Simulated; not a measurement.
# H2S (singlet): trial inputs and their diagnosis at angle H2–S1–H3 = 92.3°

3 inputs are run for H2S (singlet) as typed; the log has to tell whether the result can be used and what must change.

Computed with an electronic-structure code, Gaussian basis. Level: the settings change from run to run.

14 further runs of the same task are left out: 11 that didn't finish, 3 set aside as unsound or not needed. Runs told in other sessions of the task aren't counted.

**1. The geometry**

The geometry derives from a PBE0/def2-TZVP stationary point (not a proven minimum). One angle is set to the value named; bond lengths are kept.

3 atoms, charge 0, spin multiplicity 1.

Atoms are counted from 1 here; the program's logs count them from 0.

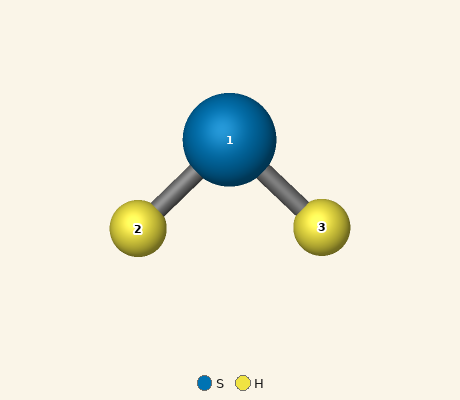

The structure; sulfur blue, hydrogen yellow; atoms are numbered from 1 in the order of the file.

Coordinates:

```csv
atom,x (Å),y (Å),z (Å)
S1,0.00000,-0.05496,0.00000
H2,0.00000,0.87419,-0.96720
H3,0.00000,0.87419,0.96721
```

**2. Try 1**

File in.yaml:

```yaml
crystal:
  periodic: [false, false, false]
  atoms:
    - {symbol: S, position_ang: [0.000000, -0.054959, 0.000000]}
    - {symbol: H, position_ang: [0.000000, 0.874191, -0.967203]}
    - {symbol: H, position_ang: [0.000000, 0.874188, 0.967206]}
basis:
  gaussian: {orbitals: cc-pVDZ}
correlation: {active_space: {ras: {orbitals: [4, 0, 19], electrons: 9, max_holes: 2, max_particles: 2}, fixed_orbitals: true}}
scf: {lower_state_search: light}
```

Started as:

```console
$ dft run in.yaml --threads 1 --pin off --events-out ev --progress --plain --max-ram 2393MiB
```

What it wrote:

```text
Functional definition: HF
  name "HF"
  cite "Fock, Z. Phys. 61, 126 (1930) doi:10.1007/BF01340294"
  parent pbe
  exchange = exact_x
  correlation = 0
284 factors; integrals over basis functions are off by at most 5.0e-4 eV
mean field evaluation 1: about -10848.4853 eV, gradient 1.1e1 eV
mean field evaluation 2: about -10848.4862 eV, gradient 1.1e1 eV
mean field evaluation 4: about -10849.0254 eV, gradient 1.0e0 eV
mean field evaluation 8: about -10849.0321 eV, gradient 5.6e-4 eV
mean field -10849.03213604 eV, -398.6945772615 hartree, gradient 3.5e-6 eV, S^2 0.000000; 0 other end points of the search recorded, 0 dependent functions left out
reference -10849.03213604 eV, -398.6945772615 hartree; 9, 9 occupied and 19, 19 virtual orbitals, 284 factors
Error: 9 electrons in 23 orbitals form no window around the highest filled level of the reference
```

Run time: 0.09 s. Hardware: 1 thread of INTEL XEON PLATINUM 8581C at 2.10GHz, shared host.

What is wrong: The run stopped with an error. The electron count of the restricted space is wrong. Fix: count the correlated electrons again.

**3. Try 2**

File in.yaml:

```yaml
crystal:
  periodic: [false, false, false]
  atoms:
    - {symbol: S, position_ang: [0.000000, -0.054959, 0.000000]}
    - {symbol: H, position_ang: [0.000000, 0.874191, -0.967203]}
    - {symbol: H, position_ang: [0.000000, 0.874188, 0.967206]}
basis:
  gaussian: {orbitals: def2-SVPD}
correlation: {active_space: {window: {electrons: 2, orbitals: 2}, places: [1, 2]}}
```

Same command.

What it wrote:

```text
Error: invalid value for `correlation.active_space`: name one of window, places and ras
```

It took 0.03 s on 1 thread of INTEL XEON PLATINUM 8581C at 2.10GHz, shared host.

**Diagnosis.** The run was refused. The active space is defined twice. To mend it, keep one definition.

**4. Try 3**

File in.yaml:

```yaml
crystal:
  periodic: [false, false, false]
  atoms:
    - {symbol: S, position_ang: [0.000000, -0.054959, 0.000000]}
    - {symbol: H, position_ang: [0.000000, 0.874191, -0.967203]}
    - {symbol: H, position_ang: [0.000000, 0.874188, 0.967206]}
basis:
  gaussian: {orbitals: def2-SVPD}
hamiltonian: {xc: r2scan}
correlation: {method: sc_nevpt2, electrons: valence, active_space: {window: {electrons: 2, orbitals: 2}}}
scf: {lower_state_search: off}
```

The command is unchanged.

What it wrote:

```text
Error: invalid value for `correlation.active_space`: it starts from restricted Hartree–Fock orbitals; set hamiltonian.xc: hf without magnetization.spin_polarized
```

Run time: 0.03 s. Hardware: 1 thread of INTEL XEON PLATINUM 8581C at 2.10GHz, shared host.

**Diagnosis.** The run was refused. An active space is asked on a functional's orbitals. Fix: start from Hartree-Fock.

**5. How the runs ended**

| try | level | ended | cause | time |
| --- | --- | --- | --- | --- |
| 1 | CISD/cc-pVDZ | stopped by an error | the electron count of the restricted space is wrong | 0.09 s |
| 2 | CASSCF(2,2)/def2-SVPD | refused | the active space is defined twice | 0.03 s |
| 3 | NEVPT2(2,2)/def2-SVPD | refused | an active space is asked on a functional's orbitals | 0.03 s |

1 stopped by an error, 2 refused.

Hardware for the timed run behind this: one thread of Intel Xeon Platinum 8581C. The machine was shared with other jobs. The program was a development build.
